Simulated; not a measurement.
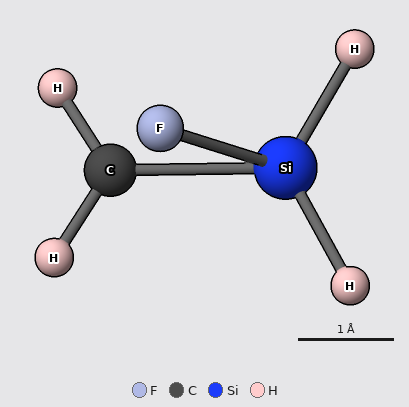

**Figure 1.** The input geometry (ball-and-stick view, seen at a tilt). Bond lengths as drawn: C–H 1.11 Å, C–Si 1.85 Å, F–Si 1.85 Å and H–Si 1.48 to 1.49 Å.

**CH$_{4}$FSi (charge +1): geometry relaxation**

CH$_{4}$FSi, charge +1, computed with RKS PBE0-D4/def2-TZVP.

Figures and captions count atoms from 1; the log counts them from 0 in places.

**Input file**
```yaml
crystal:
  periodic: [false, false, false]
  atoms:
    - {symbol: F, position_ang: [0.787772, -1.396160, -0.159073]}
    - {symbol: C, position_ang: [-0.261050, -0.338653, -0.680624]}
    - {symbol: Si, position_ang: [0.976986, 0.308985, 0.537846]}
    - {symbol: H, position_ang: [-1.253474, -0.708090, -0.363325]}
    - {symbol: H, position_ang: [-0.101844, -0.261254, -1.771781]}
    - {symbol: H, position_ang: [0.639816, 0.256417, 1.983152]}
    - {symbol: H, position_ang: [2.245511, 0.880909, 0.019233]}
basis:
  gaussian: {orbitals: def2-TZVP}
total_charge: 1
hamiltonian: {xc: pbe0, dispersion: d4}
relax: {f_tol: 0.005, max_steps: 200}
```

Machine: 2 threads of Intel Xeon, 31 GiB of memory available, shared host.

Launched with:
```bash
dft run in.yaml --threads 2 --pin off --events-out ev --progress --plain --max-ram 4352MiB
```

**The program's output**
```
Functional definition: PBE0
  name "PBE0"
  cite "Adamo & Barone, J. Chem. Phys. 110, 6158 (1999) doi:10.1063/1.478522"
  cite "Perdew, Burke & Ernzerhof, Phys. Rev. Lett. 77, 3865 (1996) doi:10.1103/PhysRevLett.77.3865"
  parent pbe
  parameter a = 0.25
  parameter kappa = 0.804
  parameter beta = 0.06672455060314922
  exchange = (1 - a)*pbe_x(kappa = kappa, mu = beta*pi^2/3) + a*exact_x
  correlation = pbe_c(beta = beta)
780 factors; their error is unknown
mean field evaluation 1: about -11673.7199 eV, gradient 6.8e1 eV
mean field evaluation 2: about -11653.4543 eV, gradient 1.3e2 eV
mean field evaluation 4: about -11681.6342 eV, gradient 9.1e0 eV
mean field evaluation 8: about -11681.8340 eV, gradient 3.0e-1 eV
mean field -11681.83414365 eV, -429.2994865475 hartree, gradient 4.8e-5 eV, S^2 0.000000; 0 other end points of the search recorded, 0 dependent functions left out
the calculation of the forces begins
reference -11681.83417098 eV, -429.2994875520 hartree; 16, 16 occupied and 107, 107 virtual orbitals, 780 factors
relax step   1: F+E_penalty+E_count = -11681.89626045 eV  Δ(F+E_penalty+E_count) = +0.000e0 eV  max|allowed force component| = 7.490e-1 eV/Å  Δτ_max = 0.0000 Å  (24 SCF iters, accepted)
these checks for a lower state are left out or cut short: starts, cluster_reference, orbital_swaps, neighbouring_geometries, increment
780 factors; their error is unknown
mean field evaluation 16: about -11681.8304 eV, gradient 1.6e0 eV
mean field -11681.86983928 eV, -429.3007983379 hartree, gradient 6.3e-6 eV, S^2 0.000000; 0 other end points of the search recorded, 0 dependent functions left out
the calculation of the forces begins
reference -11681.86986648 eV, -429.3007993375 hartree; 16, 16 occupied and 107, 107 virtual orbitals, 780 factors
relax step   2: F+E_penalty+E_count = -11681.93185564 eV  Δ(F+E_penalty+E_count) = -3.560e-2 eV  max|allowed force component| = 5.535e-1 eV/Å  Δτ_max = 0.0188 Å  (31 SCF iters, accepted)
these checks for a lower state are left out or cut short: starts, cluster_reference, orbital_swaps, neighbouring_geometries, increment
780 factors; their error is unknown
mean field -11681.88603632 eV, -429.3013935679 hartree, gradient 2.7e-5 eV, S^2 0.000000; 0 other end points of the search recorded, 0 dependent functions left out
the calculation of the forces begins
reference -11681.88606349 eV, -429.3013945666 hartree; 16, 16 occupied and 107, 107 virtual orbitals, 780 factors
relax step   3: F+E_penalty+E_count = -11681.94801583 eV  Δ(F+E_penalty+E_count) = -1.616e-2 eV  max|allowed force component| = 1.750e-1 eV/Å  Δτ_max = 0.0248 Å  (29 SCF iters, accepted)
these checks for a lower state are left out or cut short: starts, cluster_reference, orbital_swaps, neighbouring_geometries, increment
780 factors; their error is unknown
mean field evaluation 32: about -11681.8884 eV, gradient 2.9e-1 eV
mean field -11681.88847971 eV, -429.3014833610 hartree, gradient 6.2e-6 eV, S^2 0.000000; 0 other end points of the search recorded, 0 dependent functions left out
the calculation of the forces begins
reference -11681.88850688 eV, -429.3014843596 hartree; 16, 16 occupied and 107, 107 virtual orbitals, 780 factors
relax step   4: F+E_penalty+E_count = -11681.95048248 eV  Δ(F+E_penalty+E_count) = -2.467e-3 eV  max|allowed force component| = 1.207e-1 eV/Å  Δτ_max = 0.0185 Å  (30 SCF iters, accepted)
these checks for a lower state are left out or cut short: starts, cluster_reference, orbital_swaps, neighbouring_geometries, increment
780 factors; their error is unknown
mean field -11681.89069630 eV, -429.3015648192 hartree, gradient 6.3e-6 eV, S^2 0.000000; 0 other end points of the search recorded, 0 dependent functions left out
the calculation of the forces begins
reference -11681.89072344 eV, -429.3015658163 hartree; 16, 16 occupied and 107, 107 virtual orbitals, 780 factors
relax step   5: F+E_penalty+E_count = -11681.95278600 eV  Δ(F+E_penalty+E_count) = -2.304e-3 eV  max|allowed force component| = 3.367e-2 eV/Å  Δτ_max = 0.0150 Å  (30 SCF iters, accepted)
these checks for a lower state are left out or cut short: starts, cluster_reference, orbital_swaps, neighbouring_geometries, increment
780 factors; their error is unknown
mean field -11681.89076050 eV, -429.3015671783 hartree, gradient 6.2e-6 eV, S^2 0.000000; 0 other end points of the search recorded, 0 dependent functions left out
the calculation of the forces begins
reference -11681.89078762 eV, -429.3015681752 hartree; 16, 16 occupied and 107, 107 virtual orbitals, 780 factors
relax step   6: F+E_penalty+E_count = -11681.95286679 eV  Δ(F+E_penalty+E_count) = -8.080e-5 eV  max|allowed force component| = 1.474e-2 eV/Å  Δτ_max = 0.0018 Å  (32 SCF iters, accepted)
these checks for a lower state are left out or cut short: starts, cluster_reference, orbital_swaps, neighbouring_geometries, increment
780 factors; their error is unknown
mean field -11681.89076043 eV, -429.3015671760 hartree, gradient 6.2e-6 eV, S^2 0.000000; 0 other end points of the search recorded, 0 dependent functions left out
the calculation of the forces begins
reference -11681.89078756 eV, -429.3015681728 hartree; 16, 16 occupied and 107, 107 virtual orbitals, 780 factors
relax step   7: F+E_penalty+E_count = -11681.95287129 eV  Δ(F+E_penalty+E_count) = -4.500e-6 eV  max|allowed force component| = 1.788e-2 eV/Å  Δτ_max = 0.0016 Å  (31 SCF iters, accepted)
these checks for a lower state are left out or cut short: starts, cluster_reference, orbital_swaps, neighbouring_geometries, increment
780 factors; their error is unknown
mean field evaluation 64: about -11681.8908 eV, gradient 6.2e-6 eV
mean field -11681.89076742 eV, -429.3015674328 hartree, gradient 6.2e-6 eV, S^2 0.000000; 0 other end points of the search recorded, 0 dependent functions left out
the calculation of the forces begins
reference -11681.89079455 eV, -429.3015684297 hartree; 16, 16 occupied and 107, 107 virtual orbitals, 780 factors
relax step   8: F+E_penalty+E_count = -11681.95287947 eV  Δ(F+E_penalty+E_count) = -8.172e-6 eV  max|allowed force component| = 4.259e-3 eV/Å  Δτ_max = 0.0006 Å  (32 SCF iters, accepted)
```

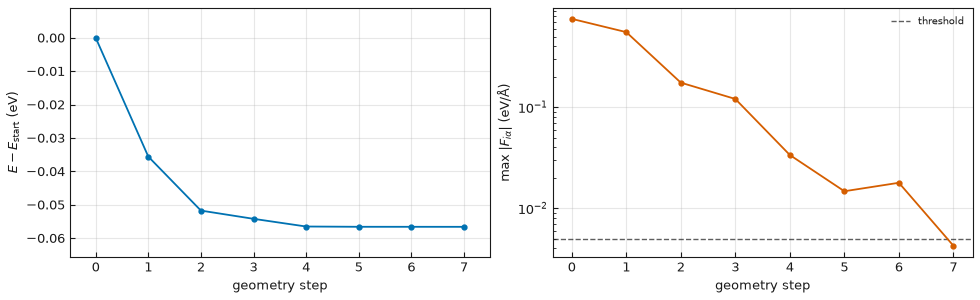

**Figure 2.** Progress of the relaxation, step by step (the first geometry is step 0 here and step 1 in the log).

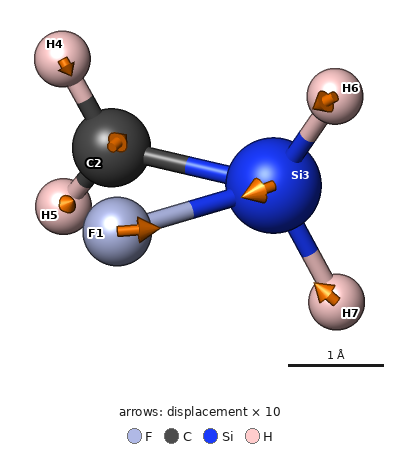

**Figure 3.** The starting structure with the displacements as orange arrows, magnified 10 times (ball-and-stick view, seen at a tilt). The two geometries are laid on each other by the best rigid fit. Over 7 geometry steps the energy falls by 0.057 eV. Largest force component: 0.75 eV/Å at the start, 0.0043 eV/Å at the end. The atom that moves furthest after the best rigid fit is F1 (0.047 Å). By element the largest moves are F 0.047 Å, Si 0.042 Å, H 0.033 Å, C 0.030 Å. Among the contacts that change: F1–Si3 1.852 → 1.766 Å, C2–Si3 1.854 → 1.827 Å, C2–H4 1.105 → 1.087 Å, Si3–H6 1.485 → 1.466 Å. Among the angles that change: F1–Si3–C2 50.4° → 52.8°. (Atoms are counted from 1 in the order of the input.)

```
780 factors; their error is unknown
mean field -11681.89076742 eV, -429.3015674328 hartree, gradient 6.2e-6 eV, S^2 0.000000; 1 other end points of the search recorded, 0 dependent functions left out
the calculation of the forces begins
reference -11681.89079455 eV, -429.3015684297 hartree; 16, 16 occupied and 107, 107 virtual orbitals, 780 factors
Total energy: -11681.95290659 eV, -429.3038510052 hartree
Atom 0 at     0.804744    -1.360373    -0.133694 Å, force    -0.002176    -0.001581    -0.002248 eV/Å
Atom 1 at    -0.270121    -0.310172    -0.678815 Å, force    -0.004200     0.002686    -0.002711 eV/Å
Atom 2 at     0.976025     0.269654     0.524455 Å, force     0.001456     0.002833     0.002347 eV/Å
Atom 3 at    -1.232325    -0.705756    -0.365172 Å, force     0.004259    -0.000974    -0.000912 eV/Å
Atom 4 at    -0.099125    -0.265258    -1.750930 Å, force     0.000408    -0.002547     0.003495 eV/Å
Atom 5 at     0.637242     0.249990     1.950864 Å, force     0.000455    -0.000118    -0.000293 eV/Å
Atom 6 at     2.217276     0.864070     0.018719 Å, force    -0.000202    -0.000300     0.000322 eV/Å
Dipole moment:    -0.161619     0.426500     0.003388 e Å
```

**Trajectory as extended XYZ (Å, eV, eV/Å), 8 frames, from step=1 to step=8**
```
7
Properties=species:S:1:pos:R:3:forces:R:3 step=1 energy=-11681.89626
F     0.7878   -1.3962   -0.1591   -0.1208   0.7490   0.1413
C    -0.2611   -0.3387   -0.6806    0.0113  -0.0404  -0.0012
Si    0.9770    0.3090    0.5378   -0.2269  -0.6879  -0.4061
H    -1.2535   -0.7081   -0.3633    0.5962   0.1681  -0.1685
H    -0.1018   -0.2613   -1.7718   -0.0595  -0.0834   0.6324
H     0.6398    0.2564    1.9832    0.0895   0.0212  -0.3318
H     2.2455    0.8809    0.0192   -0.2898  -0.1265   0.1340
7
Properties=species:S:1:pos:R:3:forces:R:3 step=2 energy=-11681.93186
F     0.7827   -1.3839   -0.1592    0.0135   0.5353   0.1804
C    -0.2603   -0.3290   -0.6768    0.0871  -0.0751   0.0491
Si    0.9718    0.3044    0.5320   -0.1568  -0.5535  -0.3033
H    -1.2348   -0.7079   -0.3638    0.1479   0.0875  -0.0475
H    -0.0980   -0.2659   -1.7542   -0.0328   0.0163   0.1732
H     0.6421    0.2536    1.9647    0.0183   0.0132  -0.0842
H     2.2303    0.8708    0.0228   -0.0772  -0.0239   0.0323
7
Properties=species:S:1:pos:R:3:forces:R:3 step=3 energy=-11681.94802
F     0.7921   -1.3654   -0.1457    0.0686   0.0184   0.0624
C    -0.2573   -0.3301   -0.6747   -0.0797   0.1750  -0.0102
Si    0.9692    0.2871    0.5244    0.0144  -0.1231  -0.0279
H    -1.2272   -0.6999   -0.3618   -0.0538  -0.0671   0.0175
H    -0.0965   -0.2606   -1.7446    0.0226  -0.0368  -0.0755
H     0.6366    0.2484    1.9501   -0.0038   0.0099   0.0386
H     2.2168    0.8626    0.0177    0.0317   0.0237  -0.0048
7
Properties=species:S:1:pos:R:3:forces:R:3 step=4 energy=-11681.95048
F     0.7930   -1.3655   -0.1449    0.1143  -0.0620   0.0736
C    -0.2613   -0.3216   -0.6753   -0.0940   0.1207  -0.0383
Si    0.9783    0.2711    0.5268   -0.0675   0.0241  -0.0470
H    -1.2294   -0.7025   -0.3634   -0.0050  -0.0154   0.0066
H    -0.0978   -0.2626   -1.7473    0.0094  -0.0101  -0.0116
H     0.6346    0.2543    1.9518    0.0210  -0.0289   0.0091
H     2.2163    0.8690    0.0177    0.0219  -0.0285   0.0076
7
Properties=species:S:1:pos:R:3:forces:R:3 step=5 energy=-11681.95279
F     0.8032   -1.3607   -0.1351    0.0124  -0.0193   0.0037
C    -0.2689   -0.3116   -0.6783   -0.0337   0.0135  -0.0231
Si    0.9759    0.2696    0.5243    0.0116   0.0215   0.0170
H    -1.2321   -0.7056   -0.3669   -0.0025  -0.0055   0.0159
H    -0.1007   -0.2657   -1.7505    0.0157   0.0012  -0.0069
H     0.6389    0.2514    1.9511   -0.0044  -0.0067   0.0000
H     2.2175    0.8649    0.0207    0.0008  -0.0046  -0.0067
7
Properties=species:S:1:pos:R:3:forces:R:3 step=6 energy=-11681.95287
F     0.8043   -1.3605   -0.1341    0.0010   0.0009   0.0011
C    -0.2699   -0.3102   -0.6786   -0.0147  -0.0040  -0.0135
Si    0.9759    0.2699    0.5245    0.0067   0.0026   0.0063
H    -1.2324   -0.7060   -0.3662    0.0036   0.0010   0.0072
H    -0.1000   -0.2659   -1.7509    0.0071   0.0025   0.0028
H     0.6382    0.2504    1.9512   -0.0022  -0.0016  -0.0015
H     2.2176    0.8643    0.0197   -0.0015  -0.0013  -0.0025
7
Properties=species:S:1:pos:R:3:forces:R:3 step=7 energy=-11681.95287
F     0.8043   -1.3602   -0.1340    0.0001   0.0007   0.0003
C    -0.2705   -0.3102   -0.6792    0.0179   0.0075   0.0173
Si    0.9757    0.2701    0.5244   -0.0029  -0.0045  -0.0039
H    -1.2319   -0.7059   -0.3647   -0.0107  -0.0040  -0.0026
H    -0.0986   -0.2654   -1.7507   -0.0037  -0.0014  -0.0109
H     0.6374    0.2498    1.9509   -0.0005   0.0008   0.0002
H     2.2173    0.8639    0.0187   -0.0002   0.0009  -0.0002
7
Properties=species:S:1:pos:R:3:forces:R:3 step=8 energy=-11681.95288
F     0.8047   -1.3604   -0.1337   -0.0022  -0.0016  -0.0022
C    -0.2701   -0.3102   -0.6788   -0.0042   0.0027  -0.0027
Si    0.9760    0.2697    0.5245    0.0015   0.0028   0.0023
H    -1.2323   -0.7058   -0.3652    0.0043  -0.0010  -0.0009
H    -0.0991   -0.2653   -1.7509    0.0004  -0.0025   0.0035
H     0.6372    0.2500    1.9509    0.0005  -0.0001  -0.0003
H     2.2173    0.8641    0.0187   -0.0002  -0.0003   0.0003
```

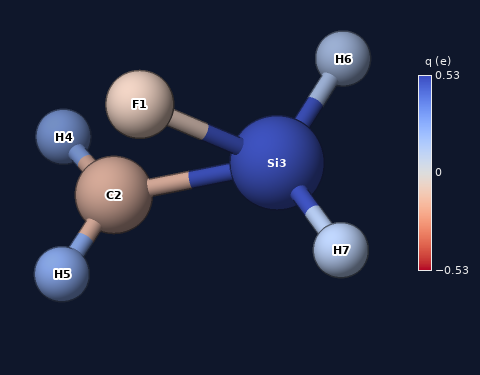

**Figure 4.** Mulliken charges, as the colour of each atom (ball-and-stick view, seen at a tilt; atoms are numbered from 1 in the order of the input). By element: F −0.08, C −0.14, Si +0.50 and H +0.12 to +0.24 e.

**Results in brief**

- outcome: converged
- total energy: −11681.9529 eV
- mean-field energy: −11681.8908 eV
- dispersion energy: −0.0621 eV
- SCF solution under orbital rotations: stable
- largest force (length of the vector) at the end: 0.006 eV/Å
- wall time: 8.5 s (CPU time 16 s)
- peak memory: 0.21 GiB
